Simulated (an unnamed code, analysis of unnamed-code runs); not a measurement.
**V_F (site 1) (0) in a 54-atom cell of Ba2ZnF6 (I4/mmm)**

Aim: the structure, spin and electronic states of V_F (site 1) in Ba2ZnF6 (I4/mmm) with charge 0. The model is a cell of 54 host atoms with 1 F taken out.

Main program and level: unnamed code; plane-wave PAW DFT, PBEsol; relaxation and single points of a defect supercell.

### Step 1. Starting point

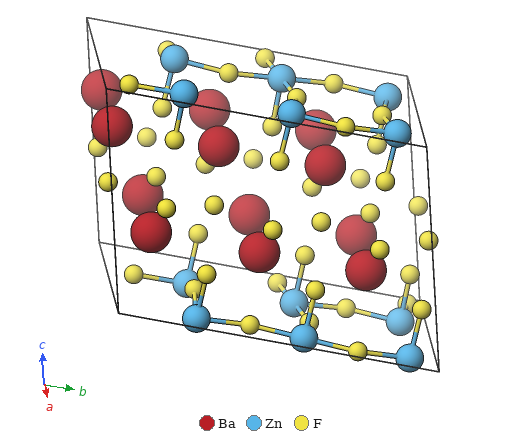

The starting structure, seen slightly off an axis (barium red, zinc blue, fluorine yellow). Some periodic images of atoms are drawn too.

The cell holds 53 atoms: 12 Ba, 6 Zn and 35 F. Its edges and angles: a = 8.216 Å, b = 12.323 Å, c = 8.441 Å, α = 104.1°, β = 104.1°, γ = 90.0°. It derives from Ba2ZnF6 (space group I4/mmm). Nearest the centre at fractional (0.374, 0.416, 0.498): Ba1 at 2.57 Å, Ba11 at 2.58 Å, Ba10 at 2.58 Å, Ba37 at 2.59 Å, F4 at 2.90 Å, F42 at 2.90 Å, F13 at 2.90 Å, F33 at 2.90 Å.

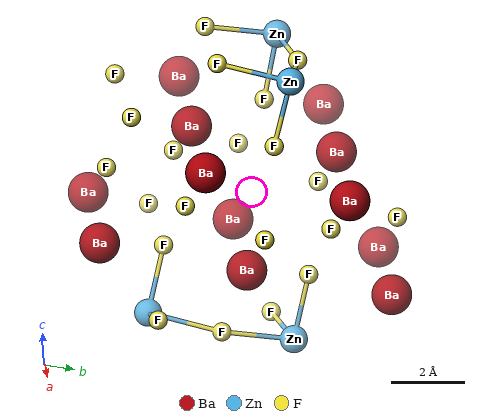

The atoms within 5 Å of the centre. A ring marks the centre wherever it is empty.

The host's dielectric constants go in as inputs: (2.72, 2.72, 2.66) for the electrons alone, (22.51, 22.51, 20.31) with the ions, from a response run on this crystal (DFPT, PBEsol) at that run's own cell.

The cell's shortest repeat is 8.2 Å. The defect is built on the structure that the defect-free cell relaxes to from random displacements, which lies below the symmetric one at these k-points.

Spin is on, and the cell's moment is fixed at 1 μB.

### Step 2. Relaxing the atoms, PBEsol

Each atom starts 0.05 Å or so off its site in a random direction. Forces are taken at the zone centre alone. The electron count is odd, so at least one spin is unpaired; this run locks the moment at 1 μB.

q0_M1.relax_smeared/input.yaml

```yaml
crystal:
  lattice:
    - [0.0, -8.21559587, 0.0]
    - [12.32339381, 0.0, 0.0]
    - [-2.05389897, 2.05389897, 7.92570126]
  atoms:
    - { symbol: Ba, position: [0.42395473, 0.28272228, 0.69474323] }
    - { symbol: Ba, position: [0.07714702, 0.05167193, 0.30799799] }
    - { symbol: Zn, position: [0.25452557, 0.1666222, -0.00010647] }
    - { symbol: F, position: [0.2668996, 0.21041729, 0.23666752] }
    - { symbol: F, position: [0.22267827, 0.12136423, 0.75998073] }
    - { symbol: F, position: [0.28542775, -0.00079468, 0.00690804] }
    - { symbol: F, position: [0.12389019, 0.25236777, 0.51293648] }
    - { symbol: F, position: [0.37592177, 0.0823624, 0.49175507] }
    - { symbol: F, position: [-0.01222451, 0.15887785, -0.04889434] }
    - { symbol: Ba, position: [0.42386805, 0.61534048, 0.6966615] }
    - { symbol: Ba, position: [0.07279649, 0.38424565, 0.30552644] }
    - { symbol: Zn, position: [0.24713371, 0.50122883, -0.00195162] }
    - { symbol: F, position: [0.31161117, 0.54081328, 0.24074714] }
    - { symbol: F, position: [0.18718903, 0.46601067, 0.75567711] }
    - { symbol: F, position: [0.28476724, 0.33353257, -0.00979315] }
    - { symbol: F, position: [0.12547869, 0.58405018, 0.4977165] }
    - { symbol: F, position: [-0.00024535, 0.46449229, 0.0005078] }
    - { symbol: Ba, position: [0.4261571, 0.94962831, 0.69704093] }
    - { symbol: Ba, position: [0.07730203, 0.71731847, 0.30222717] }
    - { symbol: Zn, position: [0.24932545, 0.83206423, 0.00174033] }
    - { symbol: F, position: [0.32202855, 0.86815471, 0.24432917] }
    - { symbol: F, position: [0.18300761, 0.79323606, 0.7589177] }
    - { symbol: F, position: [0.19318314, 0.66708574, 0.00055415] }
    - { symbol: F, position: [0.12431915, 0.91564597, 0.49929388] }
    - { symbol: F, position: [0.37666453, 0.75042183, 0.50330202] }
    - { symbol: F, position: [0.00359752, 0.87000903, 0.01275485] }
    - { symbol: Ba, position: [0.91802041, 0.28488575, 0.69845747] }
    - { symbol: Ba, position: [0.57844666, 0.04710239, 0.29926834] }
    - { symbol: Zn, position: [0.74539291, 0.16661704, -0.00031576] }
    - { symbol: F, position: [0.84782175, 0.20118279, 0.23755999] }
    - { symbol: F, position: [0.66031691, 0.13279489, 0.75895019] }
    - { symbol: F, position: [0.71318561, -0.0033177, -0.0129484] }
    - { symbol: F, position: [0.62233623, 0.24824337, 0.48638889] }
    - { symbol: F, position: [0.87673651, 0.08439743, 0.5096113] }
    - { symbol: F, position: [0.51508751, 0.17600776, 0.06031722] }
    - { symbol: Ba, position: [0.92345722, 0.61585519, 0.69486812] }
    - { symbol: Ba, position: [0.57067472, 0.38536594, 0.29582898] }
    - { symbol: Zn, position: [0.75174999, 0.50167545, 0.00126451] }
    - { symbol: F, position: [0.80886557, 0.54329649, 0.24400094] }
    - { symbol: F, position: [0.68837906, 0.45883582, 0.75796678] }
    - { symbol: F, position: [0.71804816, 0.33576938, 0.00638044] }
    - { symbol: F, position: [0.62283689, 0.58290754, 0.49883997] }
    - { symbol: F, position: [0.86997494, 0.41615303, 0.4977314] }
    - { symbol: F, position: [0.49993032, 0.5332278, -0.00025274] }
    - { symbol: Ba, position: [0.92763981, 0.94781225, 0.70127805] }
    - { symbol: Ba, position: [0.57672162, 0.71776247, 0.3042902] }
    - { symbol: Zn, position: [0.75234437, 0.83165452, -0.00089764] }
    - { symbol: F, position: [0.80137653, 0.87540197, 0.2416708] }
    - { symbol: F, position: [0.69923223, 0.7879788, 0.7568153] }
    - { symbol: F, position: [0.80646433, 0.66671515, 0.00248241] }
    - { symbol: F, position: [0.62995315, 0.91741003, 0.50558753] }
    - { symbol: F, position: [0.87585913, 0.75022853, 0.49913601] }
    - { symbol: F, position: [0.49869596, 0.79923431, -0.00942876] }
  host:
    repeats: [1, 1, 1]
    atoms:
      - { symbol: Ba, position: [0.42395473, 0.28272228, 0.69474323] }
      - { symbol: Ba, position: [0.07714702, 0.05167193, 0.30799799] }
      # ... 52 more atoms of the perfect host
basis:
  ecutwfc: 420
  xc_grid: 2
hamiltonian:
  xc: pbesol
  pseudopotentials: { kind: paw, paw: { folder: soft_1 }, xc_functional: pbe }
kpoints:
  mp_grid: { grid: [1, 1, 1] }
magnetization:
  spin_polarized: true
  initial_magnetization: 1
  spin_locking: { lock_magnetization: hard }
scf:
  occupations: { method: fermi_dirac, width: 0.01 }
  max_iter: 60
output:
  forces: true
  charged_corrections:
    epsilon: [2.72, 2.72, 2.66]
    static_epsilon: [22.51, 22.51, 20.31]
    defect_position: [0.374047, 0.415912, 0.497908]
relax:
  f_tol: 0.01
  max_steps: 80
  random_displacement: { amplitude: 0.05, seed: 4674 }
checkpoint:
  write: "../q0_M1.relax_smeared.run"
  compress: false
  write_wavefunctions: true
  write_every: 100000
```

The run is started by

```bash
> dft run input.yaml --threads 4 --pin off --max-ram 11304MiB --backend cpu --events-out ev --progress --plain --runs-dir out
```

Numbers of over 12 decimals in the logs are rounded to 6 here.

The log of the run:

```text
[... repeated set-up lines and file paths are left out, and long positions are rounded to six places ...]
Engine: dft, aarch64-unknown-linux-gnu
Pseudopotentials: kind: paw
Pseudopotential: Ba, paw, valence charge 10, recommended cutoff 420 eV (normal), soft_1/Ba.paw
Pseudopotential: Zn, paw, valence charge 12, recommended cutoff 420 eV (normal), soft_1/Zn.paw
Pseudopotential: F, paw, valence charge 7, recommended cutoff 420 eV (normal), soft_1/F.paw
Functional definition: PBEsol
  exchange = pbesol_x
  correlation = pbesol_c
Crystal: 53 atoms, lattice volume = 802.430 Å³
Basis set: ecut = 420 eV, 15695 PW (Γ), exchange–correlation on 120×180×120 points (8 copies of the dense FFT grid, shifted against one another)
Bands: 272, of which v1, the nominal top of the filled ones, is band 219 counted from 1 (218 counted from 0)
Symmetry: 1 space group operations
k-points: 1
Non-local potential: Ba, projectors of the file, l = 0: 3, l = 1: 2, l = 2: 2, l = 3: 2
Non-local potential: Zn, projectors of the file, l = 0: 2, l = 1: 2, l = 2: 3, l = 3: 1
Non-local potential: F, projectors of the file, l = 0: 2, l = 1: 2, l = 2: 1
PAW form: soft (Blöchl's): semilocal exchange-correlation on the pseudo side does not see the compensation charge
PAW frozen core: Ba, regenerated for the run's functional, and the local potential with it (the file was generated under x = pbe(κ = 0.804, μ = 0.219515), c = pbe(β = 0.066725))
PAW frozen core: Zn, regenerated for the run's functional, and the local potential with it (the file was generated under x = pbe(κ = 0.804, μ = 0.219515), c = pbe(β = 0.066725))
PAW frozen core: F, regenerated for the run's functional, and the local potential with it (the file was generated under x = pbe(κ = 0.804, μ = 0.219515), c = pbe(β = 0.066725))
PAW one-centre angular grid: Ba, 194 points (default); XC on 64 Gauss nodes
PAW one-centre angular grid: Zn, 590 points (default); XC on 64 Gauss nodes
PAW one-centre angular grid: F, 110 points (default); XC on 64 Gauss nodes
Initial density: superposition of atomic densities (chi_scale 0.1, normalization cell, long waves kept (reshape's long-wave potential 0.38 eV rms))
Starting moments: Σ|m| = 1 μB on 53 of 53 sites
Initial wavefunctions: pseudopotential atomic-orbital guess
Functional: x = pbesol(κ = 0.804, μ = 0.123457), c = pbesol(β = 0.046)
SCF iter   1: F=—  HF=-118195.098495 eV  |F-HF|=—  |Δ(HF+E_count)|=         —  Δρ=9.20e-2 (↑9.20e-2 ↓9.13e-2)  dr2=2.31e2  dr2_m=5.64e-2  M=1.000 μB ∫|m|=1.056 μB  β_m=0.30  ethr=3.10e-3  ⟨swp⟩=9.0  Hψ=3076  notcnv=0  defer=80
preconditioner: auto → Resta (q_TF=auto, 2.465 Å⁻¹)  ε∞=5.2  [insulator: Δε(μ)=0.461 eV  Ē_g=13.065 eV  σ=0.010 eV  W_gap=1.00  n_scr=198 (ndim 8)  ℏωp=26.6 eV  f_vac=0.000  D(μ)=0.00/eV (n_scr^D=0)  ε∞_Penn≈5.2]
spin=Collinear: Resta preconditioning applied to the charge; magnetization (m = ρ↑ − ρ↓) channel mixes plain (no charge-response kernel on spin).
SCF iter   2: F=—  HF=-118143.913899 eV  |F-HF|=—  |Δ(HF+E_count)|=    5.12e1  Δρ=2.85e-2 (↑2.85e-2 ↓2.80e-2)  dr2=3.57e1  dr2_m=4.03e-2  M=1.000 μB ∫|m|=1.042 μB  β_m=0.36  ethr=3.10e-3  ⟨swp⟩=4.0  Hψ=1286  notcnv=0  defer=94
SCF iter   3: F=—  HF=-118135.259913 eV  |F-HF|=—  |Δ(HF+E_count)|=    8.65e0  Δρ=1.26e-2 (↑1.24e-2 ↓1.26e-2)  dr2=1.01e1  dr2_m=1.22e-2  M=1.000 μB ∫|m|=1.025 μB  β_m=0.66  ethr=3.10e-3  ⟨swp⟩=3.5  Hψ=916  notcnv=0  defer=99
SCF iter   4: F=—  HF=-118131.604796 eV  |F-HF|=—  |Δ(HF+E_count)|=    3.66e0  Δρ=4.64e-3 (↑4.64e-3 ↓4.63e-3)  dr2=5.54e-1  dr2_m=4.13e-3  M=1.000 μB ∫|m|=1.030 μB  β_m=0.71  ethr=2.31e-3  ⟨swp⟩=4.5  Hψ=1087  notcnv=0  defer=98
SCF iter   5: F=—  HF=-118131.564625 eV  |F-HF|=—  |Δ(HF+E_count)|=   4.02e-2  Δρ=3.38e-3 (↑3.38e-3 ↓3.34e-3)  dr2=2.49e-1  dr2_m=5.89e-4  M=1.000 μB ∫|m|=1.037 μB  β_m=0.67  ethr=1.27e-4  ⟨swp⟩=4.5  Hψ=1051  notcnv=0  defer=98
SCF iter   6: F=—  HF=-118131.509672 eV  |F-HF|=—  |Δ(HF+E_count)|=   5.50e-2  Δρ=8.65e-4 (↑8.36e-4 ↓8.65e-4)  dr2=2.80e-2  dr2_m=3.24e-5  M=1.000 μB ∫|m|=1.041 μB  β_m=0.78  ethr=5.69e-5  ⟨swp⟩=4.5  Hψ=743  notcnv=0  defer=99
SCF iter   7: F=—  HF=-118131.510991 eV  |F-HF|=—  |Δ(HF+E_count)|=   1.32e-3  Δρ=6.06e-4 (↑5.96e-4 ↓6.06e-4)  dr2=7.80e-3  dr2_m=2.16e-6  M=1.000 μB ∫|m|=1.044 μB  β_m=0.68  ethr=6.40e-6  ⟨swp⟩=6.5  Hψ=997  notcnv=0  defer=99
SCF iter   8: F=—  HF=-118131.509556 eV  |F-HF|=—  |Δ(HF+E_count)|=   1.44e-3  Δρ=1.56e-4 (↑1.45e-4 ↓1.56e-4)  dr2=1.11e-3  dr2_m=4.14e-6  M=1.000 μB ∫|m|=1.045 μB  β_m=0.76  ethr=1.79e-6  ⟨swp⟩=4.0  Hψ=923  notcnv=0  defer=99
SCF iter   9: F=—  HF=-118131.510344 eV  |F-HF|=—  |Δ(HF+E_count)|=   7.88e-4  Δρ=5.96e-5 (↑5.96e-5 ↓4.14e-5)  dr2=1.12e-4  dr2_m=6.41e-6  M=1.000 μB ∫|m|=1.045 μB  β_m=0.88  ethr=2.54e-7  ⟨swp⟩=3.5  Hψ=854  notcnv=0  defer=98
SCF iter  10: F=—  HF=-118131.510366 eV  |F-HF|=—  |Δ(HF+E_count)|=   2.28e-5  Δρ=2.53e-5 (↑2.53e-5 ↓2.35e-5)  dr2=2.46e-5  dr2_m=1.73e-7  M=1.000 μB ∫|m|=1.044 μB  β_m=0.94  ethr=2.56e-8  ⟨swp⟩=2.0  Hψ=834  notcnv=0  defer=98
SCF iter  11: F=—  HF=-118131.510372 eV  |F-HF|=—  |Δ(HF+E_count)|=   5.65e-6  Δρ=3.12e-5 (↑3.12e-5 ↓3.12e-5)  dr2=1.77e-5  dr2_m=4.59e-8  M=1.000 μB ∫|m|=1.044 μB  β_m=0.73  ethr=5.62e-9  ⟨swp⟩=2.0  Hψ=859  notcnv=0  defer=98
SCF iter  12: F=—  HF=-118131.510366 eV  |F-HF|=—  |Δ(HF+E_count)|=   6.13e-6  Δρ=6.00e-6 (↑6.00e-6 ↓4.76e-6)  dr2=8.15e-7  dr2_m=9.95e-8  M=1.000 μB ∫|m|=1.044 μB  β_m=0.86  ethr=5.72e-10  ⟨swp⟩=3.0  Hψ=1860  notcnv=0
SCF iter  13: F=-118131.510366 eV  HF=-118131.510366 eV  |F-HF|=2.58e-7  |Δ(HF+E_count)|=   1.55e-7  Δρ=3.62e-6 (↑3.62e-6 ↓3.45e-6)  dr2=2.80e-7  dr2_m=2.97e-9  M=1.000 μB ∫|m|=1.044 μB  ethr=1.86e-10  ⟨swp⟩=3.5  Hψ=1332  notcnv=0
SCF 1 converged in 13 iterations: F = -118131.510366 eV  dr2 = 2.80e-7
  greatest PAW one-centre occupation: 0.995 electrons in one spin orbital (limit 2), on the Zn atom at site 37 (counted from 0), in its partial waves of l = 2
relax step   1: F+E_penalty+E_count = -118131.51036586 eV  Δ(F+E_penalty+E_count) = +0.000e0 eV  max|allowed force component| = 1.157e0 eV/Å  Δτ_max = 0.0000 Å  (13 SCF iters, dr2 threshold 2.50e-6 eV, accepted)
[... the SCF cycles and remarks between the steps are left out from here to the last step ...]
relax step   2: F+E_penalty+E_count = -118131.75923376 eV  Δ(F+E_penalty+E_count) = -2.489e-1 eV  max|allowed force component| = 6.393e-1 eV/Å  Δτ_max = 0.1990 Å  (8 SCF iters, dr2 threshold 8.36e-5 eV, accepted)
relax step   3: F+E_penalty+E_count = -118132.07733231 eV  Δ(F+E_penalty+E_count) = -3.181e-1 eV  max|allowed force component| = 8.947e-2 eV/Å  Δτ_max = 0.2000 Å  (7 SCF iters, dr2 threshold 2.55e-5 eV, accepted)
relax step   4: F+E_penalty+E_count = -118132.13762511 eV  Δ(F+E_penalty+E_count) = -6.029e-2 eV  max|allowed force component| = 5.736e-2 eV/Å  Δτ_max = 0.2000 Å  (10 SCF iters, dr2 threshold 5.00e-7 eV, accepted)
relax step   5: F+E_penalty+E_count = -118132.17042653 eV  Δ(F+E_penalty+E_count) = -3.280e-2 eV  max|allowed force component| = 5.198e-2 eV/Å  Δτ_max = 0.2000 Å  (10 SCF iters, dr2 threshold 2.06e-7 eV, accepted)
relax step   6: F+E_penalty+E_count = -118132.17289139 eV  Δ(F+E_penalty+E_count) = -2.465e-3 eV  max|allowed force component| = 7.719e-2 eV/Å  Δτ_max = 0.1942 Å  (9 SCF iters, dr2 threshold 1.11e-6 eV, accepted)
relax step   7: F+E_penalty+E_count = -118132.21060318 eV  Δ(F+E_penalty+E_count) = -3.771e-2 eV  max|allowed force component| = 2.448e-2 eV/Å  Δτ_max = 0.2000 Å  (7 SCF iters, dr2 threshold 4.89e-6 eV, accepted)
relax step   8: F+E_penalty+E_count = -118132.22440543 eV  Δ(F+E_penalty+E_count) = -1.380e-2 eV  max|allowed force component| = 1.279e-2 eV/Å  Δτ_max = 0.1310 Å  (9 SCF iters, accepted)
relax step   9: F+E_penalty+E_count = -118132.21944933 eV  Δ(F+E_penalty+E_count) = +4.956e-3 eV  max|allowed force component| = 8.777e-2 eV/Å  Δτ_max = 0.1089 Å  (9 SCF iters, rejected (line search))
relax step  10: F+E_penalty+E_count = -118132.22641840 eV  Δ(F+E_penalty+E_count) = -2.013e-3 eV  max|allowed force component| = 4.233e-3 eV/Å  Δτ_max = 0.0455 Å  (8 SCF iters, accepted)
relax step  11: F+E_penalty+E_count = -118132.22637501 eV  Δ(F+E_penalty+E_count) = +4.338e-5 eV  max|allowed force component| = 1.552e-2 eV/Å  Δτ_max = 0.0229 Å  (7 SCF iters, rejected (line search))
relax step  12: F+E_penalty+E_count = -118132.22655257 eV  Δ(F+E_penalty+E_count) = -1.342e-4 eV  max|allowed force component| = 1.070e-2 eV/Å  Δτ_max = 0.0112 Å  (6 SCF iters, accepted)
SCF iter   1: F=—  HF=-118132.226052 eV  |F-HF|=—  |Δ(HF+E_count)|=         —  Δρ=2.39e-4 (↑2.39e-4 ↓2.29e-4)  dr2=8.25e-4  dr2_m=1.06e-6  M=1.000 μB ∫|m|=1.053 μB  β_m=0.30  ethr=2.08e-6  ⟨swp⟩=5.0  Hψ=1308  notcnv=0  defer=94
SCF iter   2: F=—  HF=-118132.225891 eV  |F-HF|=—  |Δ(HF+E_count)|=   1.62e-4  Δρ=1.59e-4 (↑1.59e-4 ↓1.52e-4)  dr2=3.74e-4  dr2_m=5.04e-7  M=1.000 μB ∫|m|=1.053 μB  β_m=0.59  ethr=1.89e-7  ⟨swp⟩=1.0  Hψ=626  notcnv=0  defer=94
SCF iter   3: F=—  HF=-118132.225753 eV  |F-HF|=—  |Δ(HF+E_count)|=   1.38e-4  Δρ=1.76e-5 (↑1.73e-5 ↓1.76e-5)  dr2=5.03e-6  dr2_m=1.18e-8  M=1.000 μB ∫|m|=1.053 μB  β_m=0.66  ethr=8.56e-8  ⟨swp⟩=2.0  Hψ=860  notcnv=0  defer=94
SCF iter   4: F=—  HF=-118132.226625 eV  |F-HF|=—  |Δ(HF+E_count)|=   8.72e-4  Δρ=8.44e-6 (↑8.42e-6 ↓8.44e-6)  dr2=1.38e-6  dr2_m=1.84e-9  M=1.000 μB ∫|m|=1.053 μB  β_m=0.67  ethr=1.15e-9  ⟨swp⟩=2.0  Hψ=837  notcnv=0  defer=94
SCF iter   5: F=—  HF=-118132.226625 eV  |F-HF|=—  |Δ(HF+E_count)|=   5.56e-8  Δρ=1.70e-6 (↑1.70e-6 ↓1.66e-6)  dr2=1.13e-7  dr2_m=8.12e-11  M=1.000 μB ∫|m|=1.053 μB  β_m=0.80  ethr=3.16e-10  ⟨swp⟩=2.0  Hψ=837  notcnv=0  defer=94
SCF iter   6: F=-118132.226625 eV  HF=-118132.226625 eV  |F-HF|=1.88e-8  |Δ(HF+E_count)|=   3.52e-8  Δρ=1.16e-6 (↑1.15e-6 ↓1.16e-6)  dr2=2.37e-8  dr2_m=1.37e-11  M=1.000 μB ∫|m|=1.053 μB  ethr=2.29e-11  ⟨swp⟩=3.5  Hψ=1333  notcnv=0
SCF 13 converged in 6 iterations: F = -118132.226625 eV  dr2 = 2.37e-8
relax step  13: F+E_penalty+E_count = -118132.22662462 eV  Δ(F+E_penalty+E_count) = -7.205e-5 eV  max|allowed force component| = 4.438e-3 eV/Å  Δτ_max = 0.0079 Å  (6 SCF iters, accepted)
NSCF: frozen V_eff on 1 k-points
the band table was solved once a step of the walk had ended and its energy, with any forces and stress, was formed, with the checks that follow a solve (2261 applications of the Hamiltonian). They found nothing against the state; [...]
SCF converged after 6 iterations
Stability checked in part: among states of this total moment the steps that led to this state did not find it unstable. No probe was made; neither looks for a lower state of another moment (fixed_total_moment; see scf.lower_state_search)
Magnetization: 1.0000 μB (219.0000 up, 218.0000 down)
Absolute magnetization: 1.0698 μB (∫|ρ↑−ρ↓|, with the PAW one-centre terms)
Spin contamination: 0.0004 ħ² per cell (⟨S²⟩ above its minimum at these occupations)
Per-site moments (μB) at R_I (Å): [(0.00415539, 1.058057), (0.00185683, 1.048446), (0.015686, 0.811889), [... 50 left out ...]
Free energy (F): -118132.226625 eV
Harris-Foulkes:  -118132.226625 eV  (|F-HF|=1.88e-8)
Internal energy: -118132.226625 eV  (E = F + TS)
E sigma→0 (E₀):  -118132.226625 eV
Fermi energy:    10.124642 (↑ 10.673713, ↓ 7.848588) eV
--- Per-component energies (eV) ---
  E_band       = -888.955392
  E_kinetic    = 9712.472122
  E_local      = -37274.868062  (includes V_loc(G=0)·N_el)
  E_nonlocal   = 9168.949772
  E_hartree    = 14200.060174
  E_xc         = -5493.122868
  E_vxc        = -5289.983055  (∫ρ·V_xc dr)
  E_paw        = -79435.064909  (= ΣΔE_a)
  E_vpaw       = -5605.671058  (= ΣTr[D̂ρ^β])
  E_aug_tail   = 0.022729  (compensation charges beyond the density's cutoff)
  E_ewald      = -29018.762461
  E_core_change = 8.086879  (= ΣΔE_core)
  E_smearing   = -0.000000  (= −TS)
  E_closure    = 0.000000  (closes the sum)
  Σ components = -118132.226625   (vs F -118132.226625, Δ=0.00e0)
--- Forces (eV/Å), atoms counted from 1 ---
  atom   1  Ba     0.00292012     0.00189938     0.00212977
  atom   2  Ba     0.00039933    -0.00342436    -0.00221395
  [... 1 atom left out ...]
  atom   4  F     -0.00096033    -0.00045460     0.00046197
  [... 5 atoms left out ...]
  atom  10  Ba    -0.00077898    -0.00138041     0.00277557
  atom  11  Ba     0.00156812    -0.00247497    -0.00182272
  [... 1 atom left out ...]
  atom  13  F     -0.00004545     0.00044226     0.00004088
  atom  14  F     -0.00023166    -0.00014375    -0.00051573
  [... 18 atoms left out ...]
  atom  33  F     -0.00169114    -0.00056082    -0.00087068
  [... 3 atoms left out ...]
  atom  37  Ba     0.00432941     0.00118696    -0.00043447
  [... 2 atoms left out ...]
  atom  40  F     -0.00047031     0.00000120    -0.00087849
  [... 1 atom left out ...]
  atom  42  F     -0.00016624    -0.00033672    -0.00087327
  [... 11 atoms left out ...]
  max |Σ_I F_I| component: 4.74e-5 eV/Å
--- Band table (eV) ---
  k-point 0 ↑: bands = ["-18.6617", "-18.5386", "-18.4722", "-18.4431", [... 264 left out ...] "15.2138", "15.2523", "15.2942", "15.3024"]
  k-point 0 ↓: bands = ["-18.6548", "-18.5329", "-18.4685", "-18.4371", [... 264 left out ...] "15.2369", "15.2775", "15.3162", "15.3238"]
--- Relaxed structure (13 steps of the walk, 11 accepted, 0 SCFs on fresh bases) ---
  F+E_penalty+E_count = -118132.22662462 eV   max|allowed force component| = 4.438e-3 eV/Å
  atoms:
    - { symbol: Ba, position: [0.420844, 0.273748, 0.709603] }
    - { symbol: Ba, position: [0.075664, 0.049339, 0.300543] }
    [... 1 atom left out ...]
    - { symbol: F, position: [0.301740, 0.247901, 0.248927] }
    [... 5 atoms left out ...]
    - { symbol: Ba, position: [0.429964, 0.627418, 0.713873] }
    - { symbol: Ba, position: [0.060467, 0.384127, 0.305457] }
    [... 1 atom left out ...]
    - { symbol: F, position: [0.276010, 0.515442, 0.233194] }
    - { symbol: F, position: [0.251564, 0.461029, 0.744999] }
    [... 18 atoms left out ...]
    - { symbol: F, position: [0.611769, 0.253839, 0.495423] }
    [... 3 atoms left out ...]
    - { symbol: Ba, position: [0.578419, 0.384005, 0.294134] }
    [... 2 atoms left out ...]
    - { symbol: F, position: [0.626849, 0.455010, 0.750270] }
    [... 1 atom left out ...]
    - { symbol: F, position: [0.615557, 0.578524, 0.495865] }
    [... 11 atoms left out ...]
```

Elapsed: 2.7 min, on 4 threads of Arm Neoverse V1, shared host; peak memory 1.6 GiB; 10 min of CPU time.

(Part 1 of 2 ends here.)

[Logs are printed without paths, hosts, clocks, repeated set-up lines and the standing remarks that a program may print on its own settings, such as how far it seeks lower states.]

[Hosts, paths, dates, database ids (printed as entryN), source tags and the programs' standing remarks are cut or masked in the printed files.]

[A defect's name tells the site on which it was built; relaxed atoms can leave that site.]

[For some hosts the program warned that the k-mesh of the response run may be too coarse for force constants and the static dielectric constant; such warnings are not shown here.]
